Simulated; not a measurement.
## The vacancy V_Cs in CsH (Fm-3m) at charge 0

Aim: the structure, spin and electronic states of V_Cs in CsH (Fm-3m) with charge 0. The model is a cell of 128 host atoms with 1 Cs taken out.

Method: plane-wave PAW DFT, PBEsol; relaxation and single points of a defect supercell.

**1. The starting structure**

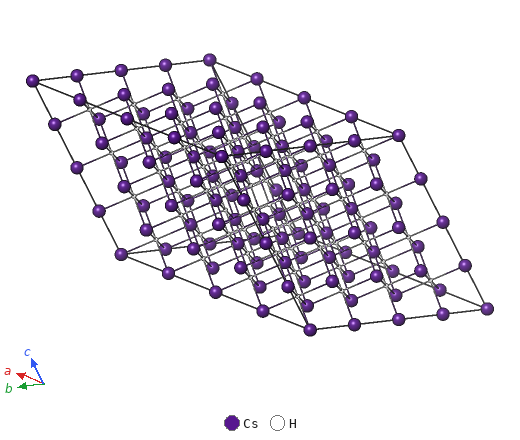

Start, viewed from a free direction; caesium purple, hydrogen white. Bonds to atoms that aren't drawn are left out. Some periodic images of atoms are drawn too.

The cell holds 127 atoms: 63 Cs and 64 H. Its edges and angles: a = 17.676 Å, b = 17.676 Å, c = 17.676 Å, α = 60.0°, β = 60.0°, γ = 60.0°. It derives from CsH (space group Fm-3m). Nearest the centre at fractional (0.500, 0.500, 0.500): H52 at 3.12 Å, H54 at 3.12 Å, H46 at 3.12 Å, H78 at 3.12 Å, H76 at 3.12 Å, H84 at 3.12 Å, Cs55 at 4.42 Å, Cs53 at 4.42 Å.

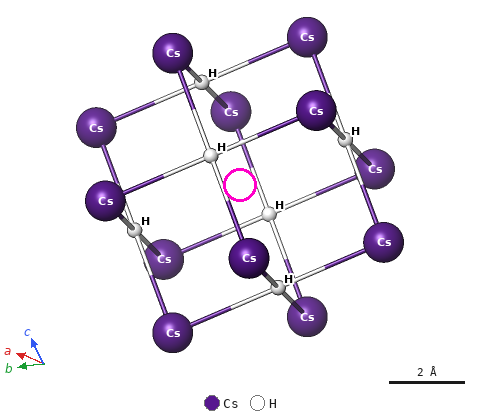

The atoms within 5 Å of the centre. A ring marks the centre wherever it is empty.

The host's dielectric constants go in as inputs: 3.30 for the electrons alone, 9.67 with the ions, computed on the host (DFPT, PBEsol).

The cell's shortest repeat is 17.7 Å.

The total moment is held at 1 μB.

**2. The atoms on their starting sites, PBEsol**

The electron count is odd, so at least one spin is unpaired; this run locks the moment at 1 μB.

The input, q0_M1.ideal/input.yaml:

```yaml
crystal:
  lattice:
    - [0.0, 3.12476527, 3.12476527]
    - [3.12476527, 0.0, 3.12476527]
    - [3.12476527, 3.12476527, 0.0]
  atoms:
    - { symbol: Cs, position: [0.0, 0.0, 0.0] }
    - { symbol: H, position: [0.5, 0.5, 0.5] }
  supercell: [4, 4, 4]
  defects: [{ vacancy: 84 }]
basis:
  ecutwfc: 420
  xc_grid: 2
hamiltonian:
  xc: pbesol
kpoints:
  mp_grid: { grid: [1, 1, 1] }
magnetization:
  spin_polarized: true
  initial_magnetization: 1
  spin_locking: { lock_magnetization: hard }
scf:
  occupations: { method: fermi_dirac, width: 0.01 }
  max_iter: 100
output:
  forces: true
  charged_corrections:
    epsilon: 3.3
    static_epsilon: 9.67
    defect_position: [0.5, 0.5, 0.5]
  eigenvalues: true
checkpoint:
  write: "../q0_M1.ideal.run"
  compress: false
  write_wavefunctions: false
  write_every: 100000
```

The run is started by

```bash
$ dft run input.yaml --threads 8 --pin off --max-ram 14131MiB --backend cpu --events-out ev --progress --plain --runs-dir out
```

Numbers of over 12 decimals in the logs are rounded to 6 here.

Output:

```text
[... repeated set-up lines and file paths are left out, and long positions are rounded to six places ...]
Engine: dft, aarch64-unknown-linux-gnu
Pseudopotentials: kind: paw
Pseudopotential: Cs, paw, valence charge 9, recommended cutoff 420 eV (normal), Cs.paw
Pseudopotential: H, paw, valence charge 1, recommended cutoff 420 eV (normal), H.paw
Functional definition: PBEsol
  exchange = pbesol_x
  correlation = pbesol_c
Crystal: 127 atoms, lattice volume = 3905.370 Å³
Basis set: ecut = 420 eV, 76393 PW (Γ), exchange–correlation on 240×240×240 points (8 copies of the dense FFT grid, shifted against one another)
Bands: 443, of which v1, the nominal top of the filled ones, is band 316 counted from 1 (315 counted from 0)
Symmetry: 48 space group operations
Space group: Fm-3m (ITA 225), of the structure as read, at distance tolerance 1.6e-4 Å
Magnetic group: BNS 225.116 (UNI 1618), of the structure as read, at distance tolerance 1.6e-4 Å
k-points: 1
Non-local potential: Cs, projectors of the file, l = 0: 3, l = 1: 2, l = 2: 2, l = 3: 2
Non-local potential: H, projectors of the file, l = 0: 2, l = 1: 1
PAW form: soft (Blöchl's): semilocal exchange-correlation on the pseudo side does not see the compensation charge
PAW frozen core: Cs, regenerated for the run's functional, and the local potential with it (the file was generated under x = pbe(κ = 0.804, μ = 0.219515), c = pbe(β = 0.066725))
PAW one-centre angular grid: Cs, 194 points (default); XC on 64 Gauss nodes
PAW one-centre angular grid: H, 110 points (default); XC on 64 Gauss nodes
Initial density: superposition of atomic densities (chi_scale 0.1, normalization cell, long waves kept (reshape's long-wave potential 0.05 eV rms))
Starting moments: Σ|m| = 1 μB on 127 of 127 sites
Initial wavefunctions: pseudopotential atomic-orbital guess
Functional: x = pbesol(κ = 0.804, μ = 0.123457), c = pbesol(β = 0.046)
SCF iter   1: F=—  HF=-352956.848949 eV  |F-HF|=—  |Δ(HF+E_count)|=         —  Δρ=1.79e-2 (↑1.79e-2 ↓1.74e-2)  dr2=8.62e1  dr2_m=1.54e-2  M=1.000 μB ∫|m|=1.046 μB  β_m=0.30  ethr=3.10e-3  ⟨swp⟩=13.0  Hψ=5458  notcnv=0  defer=108
preconditioner: auto → Resta (q_TF=auto, 2.014 Å⁻¹)  ε∞=2.7  [insulator: Δε(μ)=3.240 eV  Ē_g=10.163 eV  σ=0.010 eV  W_gap=0.67  n_scr=536 (ndim 8)  ℏωp=13.4 eV  f_vac=0.001  D(μ)=66.67/eV (n_scr^D=338)  ε∞_Penn≈2.7]
spin=Collinear: Resta preconditioning applied to the charge; magnetization (m = ρ↑ − ρ↓) channel mixes plain (no charge-response kernel on spin).
SCF iter   2: F=—  HF=-352937.595653 eV  |F-HF|=—  |Δ(HF+E_count)|=    1.93e1  Δρ=1.08e-2 (↑1.08e-2 ↓1.04e-2)  dr2=3.64e1  dr2_m=6.18e-3  M=1.000 μB ∫|m|=1.049 μB  β_m=0.57  ethr=3.10e-3  ⟨swp⟩=2.0  Hψ=1140  notcnv=0  defer=175
SCF iter   3: F=—  HF=-352925.784138 eV  |F-HF|=—  |Δ(HF+E_count)|=    1.18e1  Δρ=2.69e-3 (↑2.68e-3 ↓2.69e-3)  dr2=8.22e-1  dr2_m=1.36e-4  M=1.000 μB ∫|m|=1.077 μB  β_m=0.78  ethr=3.10e-3  ⟨swp⟩=2.0  Hψ=1156  notcnv=0  defer=246
SCF iter   4: F=—  HF=-352926.374130 eV  |F-HF|=—  |Δ(HF+E_count)|=   5.90e-1  Δρ=5.11e-4 (↑4.34e-4 ↓5.11e-4)  dr2=8.52e-2  dr2_m=4.14e-4  M=1.000 μB ∫|m|=1.080 μB  β_m=0.74  ethr=1.30e-4  ⟨swp⟩=2.0  Hψ=1156  notcnv=0  defer=246
SCF iter   5: F=—  HF=-352926.395783 eV  |F-HF|=—  |Δ(HF+E_count)|=   2.17e-2  Δρ=2.31e-4 (↑1.22e-4 ↓2.31e-4)  dr2=1.27e-2  dr2_m=1.93e-4  M=1.000 μB ∫|m|=1.086 μB  β_m=0.64  ethr=1.35e-5  ⟨swp⟩=3.0  Hψ=942  notcnv=0  defer=246
SCF iter   6: F=—  HF=-352926.397924 eV  |F-HF|=—  |Δ(HF+E_count)|=   2.14e-3  Δρ=5.95e-5 (↑5.89e-5 ↓5.95e-5)  dr2=6.22e-4  dr2_m=1.66e-6  M=1.000 μB ∫|m|=1.083 μB  β_m=0.82  ethr=2.01e-6  ⟨swp⟩=2.0  Hψ=934  notcnv=0  defer=246
SCF iter   7: F=—  HF=-352926.400066 eV  |F-HF|=—  |Δ(HF+E_count)|=   2.14e-3  Δρ=7.70e-6 (↑7.44e-6 ↓7.70e-6)  dr2=2.27e-5  dr2_m=2.93e-8  M=1.000 μB ∫|m|=1.083 μB  β_m=0.91  ethr=9.86e-8  ⟨swp⟩=2.5  Hψ=1471  notcnv=0  defer=246
SCF iter   8: F=—  HF=-352926.398555 eV  |F-HF|=—  |Δ(HF+E_count)|=   1.51e-3  Δρ=2.58e-6 (↑2.43e-6 ↓2.58e-6)  dr2=2.54e-6  dr2_m=3.74e-9  M=1.000 μB ∫|m|=1.082 μB  β_m=0.96  ethr=3.60e-9  ⟨swp⟩=3.0  Hψ=1216  notcnv=0  defer=246
SCF iter   9: F=—  HF=-352926.398563 eV  |F-HF|=—  |Δ(HF+E_count)|=   8.00e-6  Δρ=8.48e-7 (↑7.88e-7 ↓8.48e-7)  dr2=3.04e-7  dr2_m=2.82e-10  M=1.000 μB ∫|m|=1.082 μB  β_m=0.98  ethr=4.02e-10  ⟨swp⟩=3.0  Hψ=1249  notcnv=0  defer=246
SCF iter  10: F=-352926.398564 eV  HF=-352926.398564 eV  |F-HF|=6.04e-8  |Δ(HF+E_count)|=   1.20e-6  Δρ=3.15e-7 (↑2.91e-7 ↓3.15e-7)  dr2=2.26e-8  dr2_m=4.35e-11  M=1.000 μB ∫|m|=1.082 μB  ethr=1.58e-11  ⟨swp⟩=28.0  Hψ=8225  notcnv=0
SCF 1 converged in 10 iterations: F = -352926.398564 eV  dr2 = 2.26e-8
  greatest PAW one-centre occupation: 0.927 electrons in one spin orbital (limit 2), on the Cs atom at site 62 (counted from 0), in its partial waves of l = 0
SCF converged after 10 iterations
Stability checked in part: among states of this total moment the steps that led to this state did not find it unstable. No probe was made; neither looks for a lower state of another moment (fixed_total_moment; see scf.lower_state_search)
Magnetization: 1.0000 μB (316.0000 up, 315.0000 down)
Absolute magnetization: 1.0813 μB (∫|ρ↑−ρ↓|, with the PAW one-centre terms)
Spin contamination: 0.0012 ħ² per cell (⟨S²⟩ above its minimum at these occupations)
Per-site moments (μB) at R_I (Å): [(0.00150737, 1.288966), (0.00025095, 1.288966), (0.000890119, 1.288966), [... 124 left out ...]
Free energy (F): -352926.398564 eV
Harris-Foulkes:  -352926.398564 eV  (|F-HF|=6.04e-8)
Internal energy: -352926.379144 eV  (E = F + TS)
E sigma→0 (E₀):  -352926.388854 eV
Entropy (-TS):   -0.019420 eV (-0.153 meV/atom)
Fermi energy:    3.657892 (↑ 4.627895, ↓ 3.657892) eV
--- Per-component energies (eV) ---
  E_band       = -3647.579456
  E_kinetic    = 9798.571947
  E_local      = -16494.387619  (includes V_loc(G=0)·N_el)
  E_nonlocal   = 2044.469097
  E_hartree    = 5547.525253
  E_xc         = -11450.542886
  E_vxc        = -8690.487151  (∫ρ·V_xc dr)
  E_paw        = -313986.012262  (= ΣΔE_a)
  E_vpaw       = -1400.726564  (= ΣTr[D̂ρ^β])
  E_aug_tail   = -0.066109  (compensation charges beyond the density's cutoff)
  E_ewald      = -28395.018649
  E_core_change = 9.082084  (= ΣΔE_core)
  E_smearing   = -0.019420  (= −TS)
  E_closure    = -0.000000  (closes the sum)
  Σ components = -352926.398564   (vs F -352926.398564, Δ=0.00e0)
--- Forces (eV/Å), atoms counted from 1 ---
  atom   1  Cs     0.00000000    -0.00000000    -0.00000000
  atom   2  H     -0.00615665    -0.00615665    -0.00615665
  [... 43 atoms left out ...]
  atom  46  H     -0.00000000    -0.00000000    -0.32785978
  [... 5 atoms left out ...]
  atom  52  H     -0.00000000    -0.32785978     0.00000000
  atom  53  Cs     0.00000000     0.16778786     0.16778786
  atom  54  H      0.32785978    -0.00000000     0.00000000
  [... 6 atoms left out ...]
  atom  61  Cs    -0.16778786     0.16778786    -0.00000000
  [... 14 atoms left out ...]
  atom  76  H     -0.32785978     0.00000000     0.00000000
  atom  77  Cs     0.16778786    -0.00000000     0.16778786
  atom  78  H     -0.00000000     0.32785978     0.00000000
  [... 4 atoms left out ...]
  atom  83  Cs     0.16778786     0.16778786     0.00000000
  atom  84  H     -0.00000000    -0.00000000     0.32785978
  [... 43 atoms left out ...]
  max |Σ_I F_I| component: 9.11e-17 eV/Å
--- Band table (eV) ---
  k-point 0 ↑: bands = ["-17.9421", "-17.9076", "-17.8964", "-17.8925", [... 435 left out ...] "8.6957", "8.6994", "8.6994", "8.6994"]
  k-point 0 ↓: bands = ["-17.9413", "-17.9068", "-17.8958", "-17.8918", [... 435 left out ...] "8.6974", "8.7034", "8.7034", "8.7034"]
```

Run time: 2.1 min. Hardware: 8 threads of Arm Neoverse N1, shared host; peak memory 8.4 GiB; 16 min of CPU time.

In the SCF lines HF is the Harris–Foulkes energy and dr2 the Hartree energy of the density residual, in eV; the loop may stop once dr2 is under the threshold and the program's other checks hold. Hψ counts applications of the Hamiltonian.

The largest moments in the atoms' spheres: H76 0.06, H54 0.06, H52 0.06, H46 0.06, H84 0.06, H78 0.06 μB.

**3. Geometry**

Random displacements of about 0.05 Å break the site symmetry at the start, so that the relaxation can reach a distorted minimum if there is one.

q0_M1.relax/input.yaml, as its differences from q0_M1.ideal/input.yaml of step 2:

```diff
@@ -22,3 +22,3 @@
 scf:
-  occupations: { method: fermi_dirac, width: 0.01 }
+  occupations: { method: fixed }
   max_iter: 100
@@ -30,7 +30,10 @@
     defect_position: [0.5, 0.5, 0.5]
-  eigenvalues: true
+relax:
+  f_tol: 0.02
+  max_steps: 60
+  random_displacement: { amplitude: 0.05, seed: 12 }
 checkpoint:
-  write: "../q0_M1.ideal.run"
+  write: "../q0_M1.relax.run"
   compress: false
-  write_wavefunctions: false
+  write_wavefunctions: true
   write_every: 100000
```

Output:

```text
[...]
Crystal: 127 atoms, lattice volume = 3905.370 Å³
Basis set: ecut = 420 eV, 76393 PW (Γ), exchange–correlation on 240×240×240 points (8 copies of the dense FFT grid, shifted against one another)
Bands: 443, of which v1, the nominal top of the filled ones, is band 316 counted from 1 (315 counted from 0)
Symmetry: 1 space group operations
k-points: 1
[...]
Starting moments: Σ|m| = 1 μB on 127 of 127 sites
[...]
SCF iter   1: F=—  HF=-352956.830264 eV  |F-HF|=—  |Δ(HF+E_count)|=         —  Δρ=1.79e-2 (↑1.79e-2 ↓1.77e-2)  dr2=8.76e1  dr2_m=8.37e-2  M=1.000 μB ∫|m|=1.073 μB  β_m=0.30  ethr=3.10e-3  ⟨swp⟩=5.0  Hψ=2354  notcnv=0  defer=246
[...]
SCF iter  41: F=-352926.185560 eV  HF=-352926.185560 eV  |F-HF|=1.25e-7  |Δ(HF+E_count)|=   3.67e-9  Δρ=1.22e-6 (↑1.28e-7 ↓1.22e-6)  dr2=1.81e-7  dr2_m=1.40e-8  M=1.000 μB ∫|m|=1.104 μB  ethr=2.52e-10  ⟨swp⟩=1.0  Hψ=894  notcnv=0
SCF 1 converged in 41 iterations: F = -352926.185560 eV  dr2 = 1.81e-7
[...]
relax step   1: F+E_penalty+E_count = -352926.18555957 eV  Δ(F+E_penalty+E_count) = +0.000e0 eV  max|allowed force component| = 3.654e-1 eV/Å  Δτ_max = 0.0000 Å  (41 SCF iters, dr2 threshold 1.00e-5 eV, accepted)
[...]
relax step   2: F+E_penalty+E_count = -352926.75385852 eV  Δ(F+E_penalty+E_count) = -5.683e-1 eV  max|allowed force component| = 1.319e-1 eV/Å  Δτ_max = 0.1949 Å  (41 SCF iters, dr2 threshold 8.34e-6 eV, accepted)
relax step   3: F+E_penalty+E_count = -352926.83675709 eV  Δ(F+E_penalty+E_count) = -8.290e-2 eV  max|allowed force component| = 2.113e-2 eV/Å  Δτ_max = 0.1394 Å  (37 SCF iters, dr2 threshold 1.09e-6 eV, accepted)
[...]
relax step   4: F+E_penalty+E_count = -352926.83870547 eV  Δ(F+E_penalty+E_count) = -1.948e-3 eV  max|allowed force component| = 1.824e-3 eV/Å  Δτ_max = 0.0198 Å  (31 SCF iters, accepted)
NSCF: frozen V_eff on 1 k-points
the search or the solves at the SCF's close may have found levels that the self-consistency loop had missed (the run counts none). By its estimate they hold under 1e-12 electrons; where the run keeps them, the occupations were computed again with them
the band table was solved once a step of the walk had ended and its energy, with any forces and stress, was formed, with the checks that follow a solve (4648 applications of the Hamiltonian). They found nothing against the state; [...]
WARN: a fill by count may have filled part of one level: at k-index 0 in the ↓ solve channel the highest filled band, 3.604609 eV, and the lowest empty band, 3.604914 eV, stand 3.049e-4 eV apart, within the solve's uncertainty, 3.162e-4 eV. [...]
SCF converged after 31 iterations
[...]
Magnetization: 1.0000 μB (316.0000 up, 315.0000 down)
Absolute magnetization: 1.1082 μB (∫|ρ↑−ρ↓|, with the PAW one-centre terms)
[...]
Per-site moments (μB) at R_I (Å): [(0.00222476, 1.270772), (-6.636248746069097e-5, 1.287365), (0.00117124, 1.284673), [... 124 left out ...]
Free energy (F): -352926.838705 eV
[...]
Internal energy: -352926.838705 eV  (E = F + TS)
E sigma→0 (E₀):  -352926.838705 eV
Fermi energy:    3.604609 (↑ 3.598676, ↓ 3.604609) eV
[...]
--- Forces (eV/Å), atoms counted from 1 ---
  atom   1  Cs    -0.00003757     0.00013036    -0.00020154
  atom   2  H     -0.00028744    -0.00029577     0.00002249
  [... 43 atoms left out ...]
  atom  46  H      0.00023905     0.00000709    -0.00036975
  [... 5 atoms left out ...]
  atom  52  H      0.00038919     0.00120937    -0.00076548
  atom  53  Cs    -0.00042829    -0.00019670    -0.00060332
  atom  54  H      0.00064610    -0.00000895     0.00046249
  [... 6 atoms left out ...]
  atom  61  Cs    -0.00055974     0.00084628     0.00043676
  [... 14 atoms left out ...]
  atom  76  H      0.00019144     0.00107261     0.00016335
  atom  77  Cs    -0.00012395    -0.00029088    -0.00018396
  atom  78  H      0.00033703     0.00044360    -0.00083558
  [... 4 atoms left out ...]
  atom  83  Cs    -0.00030510    -0.00002357    -0.00028071
  atom  84  H     -0.00029496    -0.00009447    -0.00146852
  [... 43 atoms left out ...]
  max |Σ_I F_I| component: 2.62e-7 eV/Å
--- Band table (eV) ---
[...]
--- Relaxed structure (4 steps of the walk, 4 accepted, 0 SCFs on fresh bases) ---
  F+E_penalty+E_count = -352926.83870547 eV   max|allowed force component| = 1.824e-3 eV/Å
  atoms:
    - { symbol: Cs, position: [-1.8397484920920693e-5, -7.939426000927853e-5, 5.869895140507013e-5] }
    - { symbol: H, position: [0.124797, 0.124670, 0.125066] }
    [... 43 atoms left out ...]
    - { symbol: H, position: [0.363889, 0.363938, 0.636236] }
    [... 5 atoms left out ...]
    - { symbol: H, position: [0.363837, 0.636205, 0.363918] }
    - { symbol: Cs, position: [0.256564, 0.499951, 0.500076] }
    - { symbol: H, position: [0.363745, 0.635814, 0.636168] }
    [... 6 atoms left out ...]
    - { symbol: Cs, position: [0.256739, 0.742940, 0.500179] }
    [... 14 atoms left out ...]
    - { symbol: H, position: [0.636011, 0.363969, 0.363916] }
    - { symbol: Cs, position: [0.499919, 0.256568, 0.500049] }
    - { symbol: H, position: [0.636095, 0.363795, 0.635983] }
    [... 4 atoms left out ...]
    - { symbol: Cs, position: [0.499813, 0.499973, 0.256648] }
    - { symbol: H, position: [0.636132, 0.636061, 0.363852] }
    [... 43 atoms left out ...]
```

Run time: 12 min. Hardware: 8 threads; peak memory 8.7 GiB.

The steps of the relaxation:

```
step  energy less that of the first step (eV)  largest force component (eV/Å)
   1                                   0.0000                          0.3654
   2                                  -0.5683                          0.1319
   3                                  -0.6512                          0.0211
   4                                  -0.6531                          0.0018
```

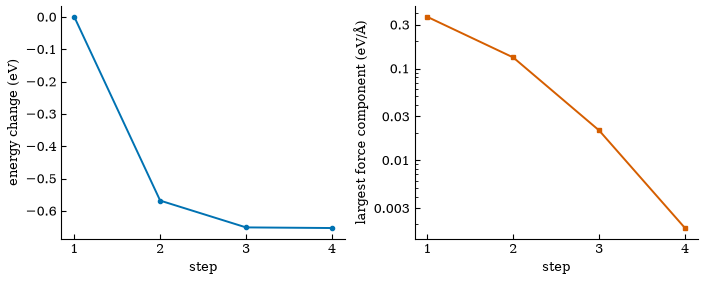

Energy and largest force along the relaxation.

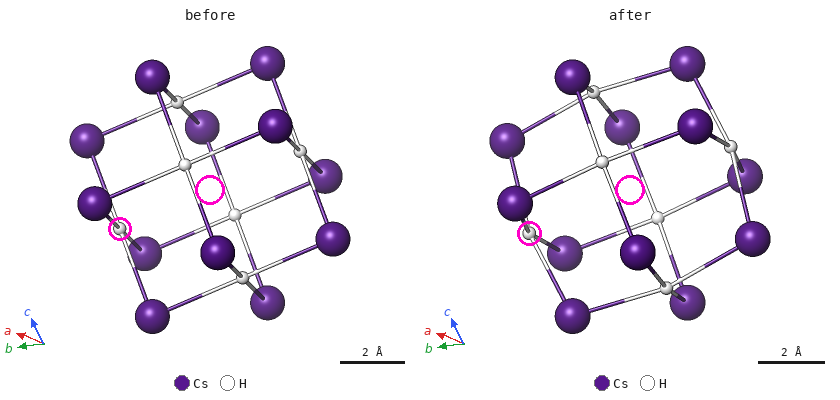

Before and after: the atoms that start within 5 Å of the centre. H84, which moves most, is ringed if it is among them. A ring with no atom in it marks the empty centre.

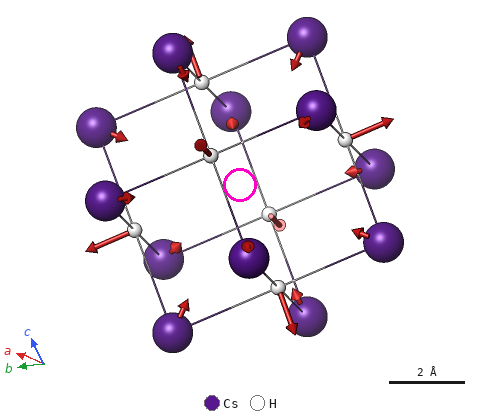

Displacements in the relaxation from the typed sites near the centre, exaggerated, the mean shift taken out; the longest in the cell stands for 0.28 Å. A ring marks the centre wherever it is empty.

The atoms that moved most (Å, from the sites as typed, ahead of the random displacement, the mean shift of all atoms taken out):

```csv
atom,dx,dy,dz,length
H84,-0.002,-0.001,0.280,0.280
H52,0.001,-0.279,0.003,0.279
H76,-0.277,-0.002,0.002,0.277
H78,-0.003,0.275,0.001,0.275
H46,0.002,0.001,-0.275,0.275
H54,0.274,-0.002,-0.003,0.274
Cs79,0.000,-0.088,0.088,0.125
Cs108,0.086,-0.088,0.001,0.123
```

The largest force component ends at 0.0018 eV/Å, within the tolerance of 0.02 eV/Å. The energy fell by 0.65 eV, counted from the randomly displaced start.

The atoms nearest to the centre after the run:

```csv
atom,distance (Å)
H54,3.400
H78,3.401
H76,3.401
H46,3.402
H84,3.402
H52,3.403
Cs90,4.294
Cs114,4.295
Cs108,4.296
Cs79,4.297
Cs61,4.297
Cs92,4.299
Cs55,4.301
Cs86,4.302
Cs53,4.303
Cs77,4.303
```

[end of part 1 of 2]

[Logs are printed without paths, hosts, clocks, repeated set-up lines and the standing remarks that a program may print on its own settings, such as how far it seeks lower states.]

[Hosts, paths, dates, database ids (printed as entryN), source tags and the programs' standing remarks are cut or masked in the printed files.]

[A defect's name tells the site on which it was built; relaxed atoms can leave that site.]

[For some hosts the program warned that the k-mesh of the response run may be too coarse for force constants and the static dielectric constant; such warnings are not shown here.]
